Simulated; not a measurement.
# AlN (P6_3mc): Sr_Al, q = 0, part 2 of 2

One charge state (0) of a substitutional impurity in AlN (P6_3mc), run in a cell of 72 host atoms with 1 Al taken out and 1 Sr put in.

Plane-wave PAW DFT, r2SCAN; relaxation and single points of a defect supercell.

So far: The starting structure; Geometry, r2SCAN.

### 3. Single point on the relaxed structure

Level of this step: plane-wave PAW DFT, r2SCAN; single point of a neutral defect supercell on the structure relaxed with r2SCAN; PAW set soft_1.

The relaxed structure is kept and the sampling changed to a 2×2×2 shifted mesh. This run also reports how far each state near the gap is spread, and the spin density at the nuclei.

The sampling is now a 2×2×2 shifted mesh.

Contents of q0_M1.point/input.yaml:

```yaml
crystal:
  checkpoint: "../q0_M1.relax.run"
  host: checkpoint
basis:
  ecutwfc: 500
  xc_grid: 2
hamiltonian:
  xc: r2scan
  pseudopotentials: { kind: paw, paw: { folder: soft_1 } }
kpoints:
  mp_grid: { grid: [2, 2, 2], shift: [0.5, 0.5, 0.5] }
magnetization:
  spin_polarized: true
  initial_magnetization: 1
  spin_locking: { lock_magnetization: hard }
scf:
  occupations: { method: fermi_dirac, width: 0.01 }
  max_iter: 100
output:
  forces: true
  eigenvalues: true
  charged_corrections:
    epsilon: [4.49, 4.49, 4.72]
    static_epsilon: [8.15, 8.15, 9.65]
    defect_position: [0.444444, 0.555556, 0.499602]
  eigenstates: { localisation: true }
  populations: true
  efg: {}
checkpoint:
  read: "../q0_M1.relax.run"
  write: "../q0_M1.point.run"
  compress: false
  write_wavefunctions: false
  write_every: 100000
```

Launch:

```sh
$ dft run input.yaml --threads 4 --pin off --max-ram 7536MiB --backend cpu --events-out ev --progress --plain --runs-dir out
```

Numbers of over 12 decimals in the logs are rounded to 6 here.

Log:

```text
[...]
crystal.checkpoint: the structure is that of <dir>, a `relax` run, at its step 8: its result, under r2scan at a charge of 0 e; 72 atoms read, 0 with a starting moment; crystal.structure_sha256 for this input is
Sr: output.efg is read without spin–orbit coupling, which moves field gradients at and beside such atoms by some per cent and up to a factor of two; PAW files take it under magnetization.noncollinear and magnetization.spin_orbit
[...]
Crystal: 72 atoms, lattice volume = 748.907 Å³
Basis set: ecut = 500 eV, 18913 PW (Γ), exchange–correlation on 144×144×150 points (8 copies of the dense FFT grid, shifted against one another)
Bands: 220, of which v1, the nominal top of the filled ones, is band 148 counted from 1 (147 counted from 0)
Symmetry: 1 space group operations
[...]
k-points: 4 of 8 (time reversal used)
[...]
Stability of the state it starts from, as read at its close in the collinear treatment: not read, because the mixer in use, unlike msr1, does not test its closes by its own steps (another_mixer); its run was given moments
Starting moments: Σ|m| = 1 μB on 72 of 72 sites; this step starts from the density that it was given
[...]
SCF iter  10: F=-36433.877947 eV  HF=-36433.877947 eV  |F-HF|=4.34e-9  |Δ(HF+E_count)|=   3.81e-8  Δρ=1.59e-6 (↑1.33e-6 ↓1.59e-6)  dr2=3.89e-8  dr2_τ=4.80e-10  dr2_m=1.05e-9  M=1.000 μB ∫|m|=1.144 μB  ethr=3.39e-11  ⟨swp⟩=7.0  Hψ=5735  notcnv=0
SCF 1 converged in 10 iterations: F = -36433.877947 eV  dr2 = 3.89e-8
[...]
this state was not tested for a lower state beside it, because the mixer in use, unlike msr1, does not test its closes by its own steps (another_mixer; see scf.mixing.algorithm and scf.lower_state_search)
SCF converged after 10 iterations
Magnetization: 1.0000 μB (148.0000 up, 147.0000 down)
Absolute magnetization: 1.1447 μB (∫|ρ↑−ρ↓|, with the PAW one-centre terms)
[...]
Per-site moments (μB) at R_I (Å): [(4.696214371158061e-6, 0.772263), (5.251113389707051e-5, 0.754313), (0.00211799, 0.775296), [... 69 left out ...]
Free energy (F): -36433.877947 eV
[...]
Internal energy: -36433.877947 eV  (E = F + TS)
E sigma→0 (E₀):  -36433.877947 eV
Entropy (-TS):   -0.000000 eV (-0.000 meV/atom)
Fermi energy:    8.018978 (↑ 10.139115, ↓ 8.018978) eV
[...]
--- Forces (eV/Å), atoms counted from 1 ---
  atom   1  Al     0.00716466    -0.02418674    -0.02647522
  atom   2  Al    -0.04486758     0.04467763    -0.03922944
  [... 6 atoms left out ...]
  atom   9  Al     0.00865036    -0.03390022     0.02751148
  atom  10  Al    -0.00319901    -0.01731551    -0.04557317
  atom  11  N      0.08950944     0.01107543    -0.01578948
  [... 22 atoms left out ...]
  atom  34  Sr    -0.07667791     0.04217656     0.03686671
  atom  35  N      0.08001446    -0.04196841    -0.02615576
  atom  36  N     -0.03043284     0.01782332     0.03010498
  [... 3 atoms left out ...]
  atom  40  N     -0.04563949     0.02698113     0.09046397
  [... 1 atom left out ...]
  atom  42  Al     0.00531079     0.01158876    -0.03437897
  atom  43  N      0.03349235    -0.08069354    -0.01334204
  [... 29 atoms left out ...]
  max |Σ_I F_I| component: 1.45e-2 eV/Å
--- PAW observables at the nuclei: V_zz in 10²¹ V/m², potentials from the cell's mean, atoms counted from 1 ---
  [... 2 lines on atoms farther from the defect left out ...]
  atom   2  Al V_zz =    +1.530149   η = 0.2771   by run symmetry: allowed
            electrostatic potential = -1231.550190 V   contact ρ = 10108.365859 e/Å³   contact ρ_s (e/Å³): all electrons -0.017393, valence -0.017250
  [... 12 lines on atoms farther from the defect left out ...]
  atom   9  Al V_zz =    +0.632837   η = 0.3494   by run symmetry: allowed
[...]
atom  10  Al V_zz =    -1.636446   η = 0.4284   by run symmetry: allowed
[...]
atom  11  N  V_zz =    -1.863152   η = 0.1095   by run symmetry: allowed
[...]
atom  34  Sr V_zz =    +6.134940   η = 0.7205   by run symmetry: allowed
[...]
atom  35  N  V_zz =    +6.364841   η = 0.0668   by run symmetry: allowed
[...]
atom  36  N  V_zz =    +0.517269   η = 0.5451   by run symmetry: allowed
[...]
atom  40  N  V_zz =    -2.471284   η = 0.1024   by run symmetry: allowed
[...]
atom  42  Al V_zz =    -1.643412   η = 0.4317   by run symmetry: allowed
[...]
atom  43  N  V_zz =    -1.840078   η = 0.1106   by run symmetry: allowed
[...]
--- Band table (eV; the first three rows and the last of 8) ---
[...]
[... further k-points left out ...]
--- Löwdin populations: 72 sites ---
  site symbol       q [e]    m [muB]
     0     Al      1.8597    -0.0002
     1     Al      1.9042    -0.0011
  [... 6 atoms left out ...]
     8     Al      1.9005    -0.0020
     9     Al      1.8980    -0.0042
    10      N      6.1671     0.0861
  [... 22 atoms left out ...]
    33     Sr      8.0549     0.0235
    34      N      5.9245     0.6353
    35      N      6.0542     0.0122
  [... 3 atoms left out ...]
    39      N      6.1741     0.0124
  [... 1 atom left out ...]
    41     Al      1.8981    -0.0042
    42      N      6.1667     0.0877
  [... 29 atoms left out ...]
  spilling = 0.009062 (of n_electrons = 295.000000)
```

Run time: 3.2 min. Hardware: 4 threads of Arm Neoverse V1, shared host; peak memory 4.6 GiB; 13 min of CPU time.

Reading the cycles: dr2 is the Hartree energy of the density residual (eV), the measure of convergence; HF is the Harris–Foulkes estimate of the energy, which meets the free energy F at convergence.

Under r2SCAN at a 2×2×2 shifted mesh the largest force component on this structure is 0.10 eV/Å.

States next to the filling edge at the first k-point, on the run's own zero (eigenstates.tsv). The participation number counts the atoms that a state is spread over, of 72; bands count from 0.

```csv
spin,band,energy (eV),occupation,participation,largest share on,share
down,141,6.767,1.00,36.7,N11,0.07
down,142,6.800,1.00,38.2,N43,0.08
down,143,6.889,1.00,36.7,N11,0.07
down,144,7.346,1.00,8.4,N43,0.22
down,145,7.503,1.00,5.4,N40,0.40
down,146,7.750,1.00,7.2,N43,0.25
down,147,8.276,0.00,4.2,N35,0.46
down,148,13.001,0.00,44.7,Sr34,0.08
down,149,13.059,0.00,48.4,Sr34,0.07
down,150,13.219,0.00,54.7,Sr34,0.06
down,151,13.229,0.00,59.2,Sr34,0.05
up,142,6.757,1.00,42.6,N11,0.04
up,143,6.822,1.00,35.0,N43,0.08
up,144,6.873,1.00,39.7,N11,0.05
up,145,7.374,1.00,6.9,N43,0.26
up,146,7.500,1.00,7.0,N40,0.34
up,147,7.619,1.00,7.6,N43,0.23
up,148,12.990,0.00,42.6,Sr34,0.09
up,149,13.046,0.00,47.5,Sr34,0.07
up,150,13.207,0.00,56.8,Sr34,0.06
up,151,13.212,0.00,56.3,Sr34,0.06
up,152,13.287,0.00,52.9,Sr34,0.07
```

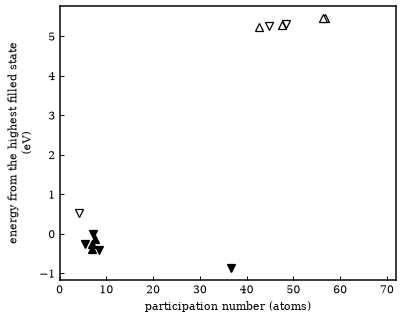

States next to the filling edge at the first k-point: energy against spread. Filled marks are occupied, open marks empty; triangles up and down are the spins.

Under r2SCAN at the first k-point of a 2×2×2 shifted mesh, the highest filled state is spin down, spread over 7 of 72 atoms, and the lowest empty one, 0.53 eV above it, is spin down, spread over 4 of 72 atoms.

Valence electrons by atom (Löwdin), nearest atoms first, with the excess over far atoms of the same element, which can also hold differences between inequivalent host sites (the log counts sites from 0):

```csv
atom,distance from the centre (Å),electrons,excess
Sr34,0.14,8.055,-
N11,2.22,6.167,0.095
N43,2.22,6.167,0.095
N40,2.28,6.174,0.102
N35,2.39,5.924,-0.148
N36,3.03,6.054,-0.018
Al10,3.13,1.898,0.039
Al2,3.14,1.904,0.045
```

The largest moments in the atoms' spheres: N35 0.44, N27 0.07, N59 0.06, N43 0.06, N11 0.06, Sr34 0.04 μB.

Isotropic hyperfine couplings from the contact spin densities (Fermi contact term with core polarisation, no dipolar part), the largest:

```csv
atom,isotope,distance from the centre (Å),contact spin density (e/Å³),A (MHz)
N35,14N,2.39,0.646,30.9
Al26,27Al,3.20,-0.138,-23.9
Al58,27Al,3.20,-0.138,-23.9
Al33,27Al,3.23,-0.105,-18.2
Sr34,87Sr,0.14,0.382,-11.0
Al50,27Al,5.38,-0.0253,-4.4
N27,14N,4.78,0.0742,3.6
N59,14N,4.78,0.0727,3.5
N43,14N,2.22,0.0672,3.2
N11,14N,2.22,0.0659,3.2
```

From the caveats of place-levels on the r2SCAN run of this state at a 2×2×2 shifted mesh, each cut to its opening words:

- charge 0 (1 μB): its displacements don't fall off away from the defect: farther atoms stand 0.022 Å off the host's places
- charge 0 (1 μB): flagged: stability check not made

### 4. Results

- charge: 0
- total moment: 1.00 μB, locked in the input
- energy gained in the first finished relaxation of this state as set up: 7.98 eV, from the randomly displaced start
- largest displacement from the ideal sites: 0.51 Å
- neighbours of Sr34: N 2.25, N 2.27, N 2.27, N 2.33, N 2.98, Al 3.09, Al 3.09, Al 3.12, Al 3.13, Al 3.15, Al 3.15, Al 3.15 Å
- move of Sr34 off its site: 0.14 Å
- highest filled state at the first k-point: spin down, spread over 7 of 72 atoms
- lowest empty state at the first k-point: 0.53 eV above it, spin down, spread over 4 of 72 atoms
- largest moment in an atom's sphere: 0.44 μB on N35
- largest contact hyperfine coupling: 31 MHz (14N, N35)

In words: At charge 0 the cell relaxes by 7.98 eV from its start (a figure that depends in part on that start) in its first finished relaxation; after the last one (r2SCAN) atoms stand up to 0.51 Å from the ideal sites; at the first k-point the highest filled state is spread over 7 of 72 atoms and the lowest empty one lies 0.53 eV above it. place-levels (r2SCAN) holds charge 0 at 1 μB, and puts (+1/0) at 0.43 eV and (0/−1) at 1.10 eV above the valence top, with a gap of 4.88 eV. The energy fell by 7.985 eV from the randomly displaced start; against the sites as typed, N35 ends farthest off, by 0.51 Å, once the mean shift is taken out. Keep in mind: r2SCAN makes the gap too small and tends to spread out bound carriers.

[Logs are printed without paths, hosts, clocks, repeated set-up lines and the standing remarks that a program may print on its own settings, such as how far it seeks lower states.]

[Hosts, paths, dates, database ids (printed as entryN), source tags and the programs' standing remarks are cut or masked in the printed files.]

[A defect's name tells the site on which it was built; relaxed atoms can leave that site.]

[For some hosts the program warned that the k-mesh of the response run may be too coarse for force constants and the static dielectric constant; such warnings are not shown here.]
